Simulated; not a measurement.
# Electron bands of SrMoO₃

SrMoO₃ (space group Pm3̄m, No. 221), with a = 3.952 Å. The bands below were computed with r²SCAN (a plane-wave cutoff of 500 eV and 8 × 8 × 8 k-points). Dots are the computed points. Zero is the Fermi level.

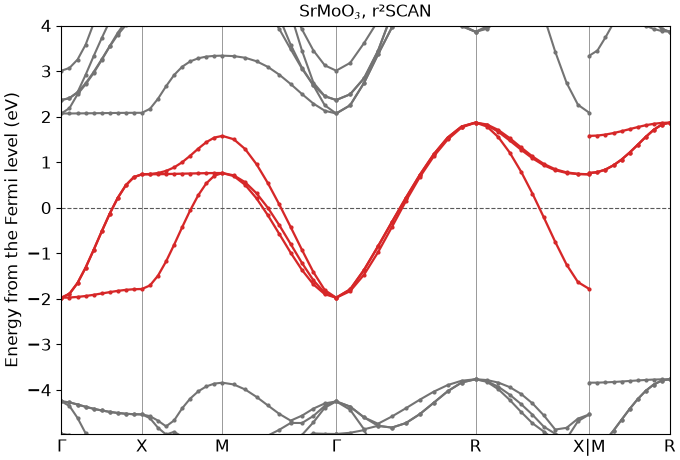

Three bands cross the Fermi level on these lines, so there is no gap. The lowest of them runs from −1.98 eV at Γ to 1.87 eV at R. The run leaves out spin–orbit coupling, which splits some of these bands by up to a few tenths of an eV.

Run time: 39 s on 4 threads of Intel Xeon at 2.70GHz, shared host (SCF, optical response and bands, r2SCAN, SrMoO3, 5 atoms, k-mesh 8×8×8, cutoff 500 eV, dense mesh 10×10×10).
